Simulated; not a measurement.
**SnS2 (P6_3mc): spin-orbit coupling beyond the local functionals**

Wanted: gaps of SnS2 (P6_3mc) with and without spin-orbit coupling, with cost.

Program: the unnamed code. Level of theory: density functionals with and without spin-orbit coupling, plane waves, PAW. Results are calculated unless marked as measured.

## 1. The structure

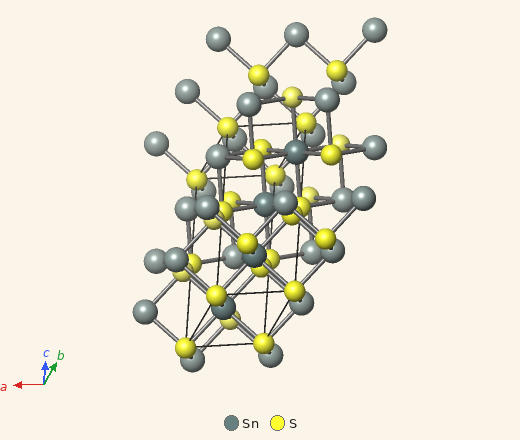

The starting structure, seen from a free direction (tin teal, sulfur yellow). 1×2×1 cells are drawn. Some periodic images of atoms are drawn too.

The structure was relaxed with LDA. This is not the form that SnS2 usually takes at ambient conditions. The runs that relaxed it are not among those shown. The default PAW set here is soft_2. Its files were made with PBE.

## 2. HSE06, 6×6×2 mesh

This step: DFT, HSE06, plane waves, PAW.

Contents of input.yaml:

```yaml
crystal:
  lattice:
    - [3.6329522606, 0.0, 0.0]
    - [-1.8164761303, 3.1462289484, 0.0]
    - [0.0, 0.0, 11.4301426265]
  atoms:
    - { symbol: Sn, position: [0.3333333333, 0.6666666667, 0.6251043813] }
    - { symbol: Sn, position: [0.6666666667, 0.3333333333, 0.1251043813] }
    - { symbol: S, position: [0.6666666667, 0.3333333333, 0.7532372228] }
    - { symbol: S, position: [0.3333333333, 0.6666666667, 0.2532372228] }
    - { symbol: S, position: [0.0, 0.0, -0.0033396041] }
    - { symbol: S, position: [0.0, 0.0, 0.4966603959] }
kpoints:
  mp_grid: { grid: [6, 6, 2] }
  band_path:
    path:
      - [0.0, 0.0, 0.0]
      - [0.5, 0.0, 0.0]
      - [0.33333333, 0.33333333, 0.0]
      - [0.0, 0.0, 0.5]
      - [0.5, 0.0, 0.5]
      - [0.33333333, 0.33333333, 0.5]
      - [0.033333333, 0.033333333, 0.0]
    npoints: 1
hamiltonian:
  xc: hse06
scf:
  occupations: { method: fixed }
  n_extra_bands: 6
output:
  eigenvalues: true
```

Started as:

```bash
$ dft run input.yaml --threads 3 --pin off --max-ram 92160MiB --backend cuda --events-out ev --progress --plain --runs-dir out --devices 1 --max-vram 13GiB
```

Numbers of over 12 decimals in the logs are rounded to 6 here.

The program printed:

```text
scf.n_extra_bands = 6 over 26 filled bands (N_el = 52.0): the run solves 32 bands
GPUs: using 1 of 1 available (devices: 1).
Engine: dft, x86_64-unknown-linux-gnu
Pseudopotentials: kind: paw
Pseudopotential: Sn, paw, valence charge 14, recommended cutoff 420 eV (normal), Sn.paw
Pseudopotential: S, paw, valence charge 6, recommended cutoff 420 eV (normal), S.paw
Functional definition: HSE06
  parameter a = 0.25
  parameter omega = 0.11/bohr
  exchange = pbe_x - a*pbe_x_sr(omega) + a*exact_x_sr(omega)
  correlation = pbe_c
davidson cushion auto → on  (no smearing: the cushion is to keep the highest requested band from converging to the state above it; pin scf.eigensolver.cushion to override)
device memory: the entry about to start is reckoned to put 1.1 GiB on a device that reports 54.2 GiB free (of which the cap on the GPU budget leaves the run 13.0 GiB)
GPU FFT provider: cuFFT
GPU libraries: cuBLAS 13.8.2, cuFFT 12.4.0, cuSOLVER 12.3.4
Crystal: 6 atoms, lattice volume = 130.648 Å³
Basis set: ecut = 420 eV, 2499 PW (Γ)
Bands: 32, of which v1, the nominal top of the filled ones, is band 26 counted from 1 (25 counted from 0)
Symmetry: 12 space group operations
Space group: P63mc (ITA 186), of the structure as read, at distance tolerance 5.1e-5 Å
k-points: 14 of 72
Non-local potential: Sn, projectors of the file, l = 0: 2, l = 1: 2, l = 2: 2, l = 3: 2
Non-local potential: S, projectors of the file, l = 0: 2, l = 1: 2, l = 2: 2
PAW form: soft (Blöchl's): semilocal exchange-correlation on the pseudo side does not see the compensation charge
PAW frozen core: Sn, regenerated for the run's functional, and the local potential with it (the file was generated under x = pbe(κ = 0.804, μ = 0.219515), c = pbe(β = 0.066725))
PAW frozen core: S, regenerated for the run's functional, and the local potential with it (the file was generated under x = pbe(κ = 0.804, μ = 0.219515), c = pbe(β = 0.066725))
PAW one-centre angular grid: Sn, 590 points (default); XC on 64 Gauss nodes
PAW one-centre angular grid: S, 110 points (default); XC on 64 Gauss nodes
Initial density: superposition of atomic densities (neutral atoms: chi_scale 0, normalization atom), corrected by the library's trained network
Initial wavefunctions: pseudopotential atomic-orbital guess
GPU buffer pool allocated for 50000 grid points (all kernels)
GPU transforms: local potential and band sums: pruned to the plane-wave sphere, on 25×25×80
Functional: x = pbe(κ = 0.804, μ = 0.219515), c = pbe(β = 0.066725), warm-up for x = pbe(κ = 0.804, μ = 0.219515) + 0.25 (exact − pbe) at short range (hse, ω = 0.207870 Å⁻¹), c = pbe(β = 0.066725); HSE06 as pw.x's `hse` composes it (authors' and Libxc's form: `xc: wpbeh`)
[...]
Frozen-core exchange: fock
SCF iter   1: F=—  HF=-15669.221754 eV  |F-HF|=—  |Δ(HF+E_count)|=         —  Δρ=3.13e-5  dr2=4.38e-6  ethr=1.02e-6  ⟨swp⟩=3.6  Hψ=1057  notcnv=0
preconditioner: auto → none  [insulator: Δε(μ)=1.899 eV  Ē_g=17.723 eV  n_scr=38 (ndim 8)  ℏωp=23.4 eV  f_vac=0.018]
iter 2 solved again at ethr=3.02e-10 eV; its pass at ethr=6.97e-9 eV (dr2=1.57e-7 eV) is discarded
SCF iter   2: F=—  HF=-15669.221755 eV  |F-HF|=—  |Δ(HF+E_count)|=   1.13e-6  Δρ=1.50e-5  dr2=2.86e-7  ethr=3.02e-10  ⟨swp⟩=2.4  Hψ=2609  notcnv=0
SCF iter   3: F=-15669.221756 eV  HF=-15669.221756 eV  |F-HF|=2.24e-8  |Δ(HF+E_count)|=   1.14e-6  Δρ=8.10e-6  dr2=5.77e-8  ethr=3.02e-10  ⟨swp⟩=5.4  Hψ=1470  notcnv=0
SCF 3 converged in 3 iterations: F = -15669.221756 eV  dr2 = 5.77e-8
[...]
hybrid outer 2: dexx = +1.064e-6 eV, tail = 1.44e-7 eV, Δε = 9.72e-4 eV (about 6.20e-5 eV left of the loop's levels)
the search or the solves at the SCF's close seem to have found levels that the self-consistency loop had missed (the run counts 1). By its estimate they hold under 1e-12 electrons; where the run keeps them, the occupations were computed again with them
device memory: the entry about to start is reckoned to put 0.6 GiB on a device that reports 58.8 GiB free (of which the cap on the GPU budget leaves the run 13.0 GiB)
NSCF: frozen V_eff on 7 k-points
hybrid SCF converged: 2 outer / 9 inner (+4 warm-up), last move |dexx| = 1.06e-6 eV, tail = 1.44e-7 eV
Stability not checked: this state was not tested for a lower state beside it, because the functional holds exact exchange (a hybrid, or Hartree-Fock), whose exchange loop this test does not read (fock_operator; see scf.lower_state_search)
Free energy (F): -15669.221756 eV
Frozen-core exchange: fock
Harris-Foulkes:  -15669.221756 eV  (|F-HF|=2.24e-8)
Internal energy: -15669.221756 eV  (E = F + TS)
E sigma→0 (E₀):  -15669.221756 eV
Fermi energy:    6.568516 eV
--- Per-component energies (eV) ---
  E_band       = -297.738393
  E_kinetic    = 801.243527
  E_local      = -2994.179771  (includes V_loc(G=0)·N_el)
  E_nonlocal   = 52.288479
  E_hartree    = 1609.780173
  E_xc         = -909.941456
  E_vxc        = -431.993372  (∫ρ·V_xc dr)
  E_exx        = -118.481553  (= α·E_x^exact, valence–valence)
  E_paw        = -10821.500633  (= ΣΔE_a)
  E_vpaw       = -707.697596  (= ΣTr[D̂ρ^β])
  E_aug_tail   = 0.000005  (compensation charges beyond the density's cutoff)
  E_ewald      = -3288.574879
  E_core_change = 0.144352  (= ΣΔE_core)
  E_smearing   = -0.000000  (= −TS)
  E_closure    = 0.000000  (closes the sum)
  Σ components = -15669.221756   (vs F -15669.221756, Δ=0.00e0)
--- Band table (eV; the first three rows and the last of 14) ---
  k-point 0: bands = [... 22 lower, 6.0372, 6.2469, 6.2469, 6.5685, 9.3822, 10.7248, 10.9824, 11.2091, ... 2 higher]
  k-point 1: bands = [... 22 lower, 6.1615, 6.1615, 6.1615, 6.1615, 10.1762, 10.1762, 11.0853, 11.0853, ... 2 higher]
  k-point 2: bands = [... 22 lower, 5.2326, 6.0739, 6.4001, 6.5317, 10.2205, 10.4364, 11.9818, 12.2517, ... 2 higher]
  k-point 13: bands = [... 22 lower, 5.4836, 5.4836, 5.4851, 5.4851, 9.9089, 9.9089, 13.6297, 13.6297, ... 2 higher]
```

Elapsed: 26 s, on 1 × NVIDIA H100 80GB HBM3 (shared by 6 runs) with 3 threads of AMD EPYC 7R13 (Zen 3), shared host; peak memory 1.3 GiB; 29 s of CPU time.

Reading the cycles: dr2 is the Hartree energy of the density residual (eV), the measure of convergence; HF is the Harris–Foulkes estimate of the energy, which meets the free energy F at convergence.

This step gave:

| Quantity | Value |
| --- | --- |
| gap | 1.888 eV |
| valence top at | k = (0.033, 0.033, 0.000) |
| conduction bottom at | M |
| least direct gap | 2.270 eV |
| exact-exchange fraction | 0.25 |

The gap is indirect, with the least direct gap 0.38 eV higher.

## 3. HSE06+SOC, 6×6×2 mesh

Spin-orbit coupling can split or shift the edges; a non-collinear run measures by how much.

This step: DFT, HSE06 with spin-orbit coupling, plane waves, PAW.

Edit input.yaml of step 2 so:

```diff
@@ -27,4 +27,7 @@
 scf:
-  occupations: { method: fixed }
-  n_extra_bands: 6
+  occupations: { method: fermi_dirac, width: 0.02 }
+  n_extra_bands: 12
+magnetization:
+  noncollinear: true
+  spin_orbit: true
 output:
```

The program printed:

```text
[...]
GPUs: using 1 of 1 available (devices: 1).
[...]
non-collinear run that drives no moment, with spin-orbit: no starting moment large enough to seed its density (crystal.atoms[].spin), no starting occupations that ask for one, no magnetisation constraint and no magnetic field, so the semilocal B_xc is pinned to zero
[...]
GPU FFT provider: cuFFT
GPU libraries: cuBLAS 13.8.2, cuFFT 12.4.0, cuSOLVER 12.3.4
Crystal: 6 atoms, lattice volume = 130.648 Å³
Basis set: ecut = 420 eV, 2499 PW (Γ)
Bands: 64, of which v1, the nominal top of the filled ones, is band 52 counted from 1 (51 counted from 0)
Symmetry: 12 space group operations + 12 with time reversal
[...]
k-points: 14 of 72
Projection manifold: j_resolved (fully-relativistic pseudo-atomic orbitals)
[...]
GPU buffer pool allocated for 50000 grid points (all kernels)
[...]
SCF iter   1: F=—  HF=-15663.355375 eV  |F-HF|=—  |Δ(HF+E_count)|=         —  Δρ=3.65e-2  dr2=1.72e0  dr2_m=0.00e0 (ungated)  ethr=1.00e-1  |M|=0.00e0 ∫|m|=0.00e0 μB  |m|>n=0.0e0 m-floor=0.0e0 τ_xc=0.0e0  β_m=0.30  ⟨swp⟩=4.4  Hψ=3326  notcnv=0
[...]
SCF iter   6: F=-15662.998539 eV  HF=-15662.998532 eV  |F-HF|=6.54e-6  |Δ(HF+E_count)|=   1.69e-4  Δρ=1.35e-4  dr2=1.12e-5  dr2_m=0.00e0 (ungated)  ethr=1.05e-6  |M|=0.00e0 ∫|m|=0.00e0 μB  |m|>n=0.0e0 m-floor=0.0e0 τ_xc=0.0e0  ⟨swp⟩=3.1  Hψ=1928  notcnv=0
SCF 1 stopped early in 6 iterations: F = -15662.998539 eV  dr2 = 1.12e-5
[...]
GPU FFT provider: cuFFT
GPU libraries: cuBLAS 13.8.2, cuFFT 12.4.0, cuSOLVER 12.3.4
Projection manifold: j_resolved (fully-relativistic pseudo-atomic orbitals)
[...]
GPU buffer pool allocated for 50000 grid points (all kernels)
[...]
Frozen-core exchange: fock
SCF iter   1: F=—  HF=-15664.980834 eV  |F-HF|=—  |Δ(HF+E_count)|=         —  Δρ=6.04e-3  dr2=3.46e-2  dr2_m=0.00e0 (ungated)  ethr=2.16e-7  |M|=0.00e0 ∫|m|=0.00e0 μB  |m|>n=0.0e0 m-floor=0.0e0 τ_xc=0.0e0  β_m=0.30  ⟨swp⟩=12.0  Hψ=5589  notcnv=0
[...]
SCF iter   5: F=-15664.989242 eV  HF=-15664.989250 eV  |F-HF|=7.94e-6  |Δ(HF+E_count)|=   3.42e-4  Δρ=1.15e-4  dr2=1.53e-5  dr2_m=0.00e0 (ungated)  ethr=1.82e-7  |M|=0.00e0 ∫|m|=0.00e0 μB  |m|>n=0.0e0 m-floor=0.0e0 τ_xc=0.0e0  ⟨swp⟩=5.1  Hψ=2636  notcnv=0
SCF 2 stopped early in 5 iterations: F = -15664.989242 eV  dr2 = 1.53e-5
[...]
hybrid outer 1: dexx = +2.119e-2 eV, tail = 1.23e-4 eV
GPU FFT provider: cuFFT
GPU libraries: cuBLAS 13.8.2, cuFFT 12.4.0, cuSOLVER 12.3.4
Projection manifold: j_resolved (fully-relativistic pseudo-atomic orbitals)
GPU buffer pool allocated for 50000 grid points (all kernels)
[...]
Frozen-core exchange: fock
SCF iter   1: F=—  HF=-15664.988791 eV  |F-HF|=—  |Δ(HF+E_count)|=         —  Δρ=3.21e-5  dr2=1.26e-6  dr2_m=0.00e0 (ungated)  ethr=1.18e-6  |M|=0.00e0 ∫|m|=0.00e0 μB  |m|>n=0.0e0 m-floor=0.0e0 τ_xc=0.0e0  β_m=0.30  ⟨swp⟩=5.7  Hψ=2144  notcnv=0
[...]
SCF iter   4: F=-15664.988795 eV  HF=-15664.988795 eV  |F-HF|=2.25e-8  |Δ(HF+E_count)|=   9.49e-9  Δρ=5.88e-6  dr2=7.00e-8  dr2_m=0.00e0 (ungated)  ethr=3.09e-10  |M|=0.00e0 ∫|m|=0.00e0 μB  |m|>n=0.0e0 m-floor=0.0e0 τ_xc=0.0e0  ⟨swp⟩=4.0  Hψ=2138  notcnv=0
SCF 3 converged in 4 iterations: F = -15664.988795 eV  dr2 = 7.00e-8
[...]
NSCF: frozen V_eff on 7 k-points
[...]
Magnetization: |M| = 0.0000 μB,  M = (+0.0000, +0.0000, +0.0000) μB
Absolute magnetization: 0.0000 μB (∫|m|)
  site 0: m = (+0.0000, +0.0000, +0.0000) μB, |m| = 0.0000 μB  (R = 1.06 Å)
  site 1: m = (+0.0000, +0.0000, +0.0000) μB, |m| = 0.0000 μB  (R = 1.06 Å)
  site 2: m = (+0.0000, +0.0000, +0.0000) μB, |m| = 0.0000 μB  (R = 1.06 Å)
  site 3: m = (+0.0000, +0.0000, +0.0000) μB, |m| = 0.0000 μB  (R = 1.06 Å)
  site 4: m = (+0.0000, +0.0000, +0.0000) μB, |m| = 0.0000 μB  (R = 1.06 Å)
  site 5: m = (+0.0000, +0.0000, +0.0000) μB, |m| = 0.0000 μB  (R = 1.06 Å)
Free energy (F): -15664.988795 eV
Frozen-core exchange: fock
[...]
Internal energy: -15664.988795 eV  (E = F + TS)
E sigma→0 (E₀):  -15664.988795 eV
Fermi energy:    7.518168 eV
[...]
--- Band table (eV; the first three rows and the last of 14) ---
  k-point 0: bands = [... 48 lower, 6.2745, 6.2745, 6.5753, 6.5753, 9.3849, 9.3849, 10.7278, 10.7278, ... 8 higher]
  k-point 1: bands = [... 48 lower, 6.1917, 6.1917, 6.1917, 6.1917, 10.1782, 10.1782, 10.1782, 10.1782, ... 8 higher]
  k-point 2: bands = [... 48 lower, 6.3949, 6.3954, 6.5356, 6.5389, 10.2163, 10.2211, 10.4331, 10.4378, ... 8 higher]
  k-point 13: bands = [... 48 lower, 5.4912, 5.4912, 5.4964, 5.4964, 9.9051, 9.9051, 9.9150, 9.9150, ... 8 higher]
```

Run time: 88 s. Hardware: 1 × NVIDIA H100 80GB HBM3 (shared by 6 runs) with 3 threads; peak memory 2.1 GiB.

Numbers from this step:

* gap: 1.884 eV
* valence top at: k = (0.033, 0.033, 0.000)
* conduction bottom at: M
* least direct gap: 2.268 eV
* exact-exchange fraction: 0.25

The gap is that of HSE06.

## 4. Together

Times are wall times on 1 × NVIDIA H100 80GB HBM3 (shared by 6 runs) with 3 threads of AMD EPYC 7R13 (Zen 3), shared host, good to a factor of about two.

```tsv
level	gap (eV)	with coupling (eV)	change (eV)	time	with coupling
HSE06	1.89	1.88	−0.004	26 s	88 s
```

## 5. Summary of results

* HSE06: 1.89 eV
* HSE06+SOC: 1.88 eV

What this shows: Spin-orbit coupling changes the gap by −0.004 eV and the least direct gap by −0.002 eV.

[Paths, hosts, dates, memory and timing lines, banners, echoed tables and standing remarks are left out of the program output.]

[Logs are printed without paths, hosts, clocks, repeated set-up lines and the standing remarks that a program may print on its own settings, such as how far it seeks lower states.]

[Runs of the session that timed out or met a known fault of the program may be left out.]

[Cells called generated may have been cut or substituted from an entry of the Crystallography Open Database or the Materials Project.]

[Hosts, paths, dates, database ids (printed as entryN), source tags and the programs' standing remarks are cut or masked in the printed files.]
